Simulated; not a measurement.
# Relaxation around Y on the Be site in Be₂C

Y on the Be site in Be₂C, a crystal with space group Fm3̄m: charge state −1, in a supercell of 48 atoms. The atoms were relaxed with PBEsol.

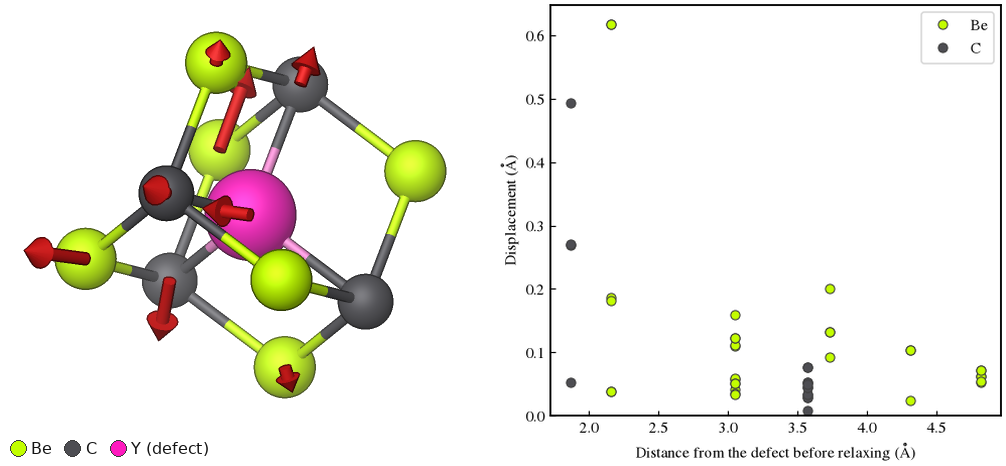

Left: the surroundings of the defect before relaxing, with arrows 2 times as long as the displacements. Right: how far each other atom moves.

The nearest neighbours of the Y atom are four C. Their distance from it grows from 1.87 to 2.15 Å on average. They don't all do so alike: afterwards they lie between 2.05 and 2.24 Å away. One Be from farther out comes as near as that, 2.36 Å away. Y itself leaves the site's centre by 0.38 Å. The largest displacement of another atom is 0.62 Å; beyond 3.7 Å, half the shortest distance between a defect and its periodic image, no atom moves by more than 0.11 Å.

Run time: 54 s on 2 threads of Arm Neoverse V1, shared host (relaxation of atoms, PBEsol, YBe31C16, 48 atoms, charge -1, k-mesh 1×1×1, cutoff 420 eV).
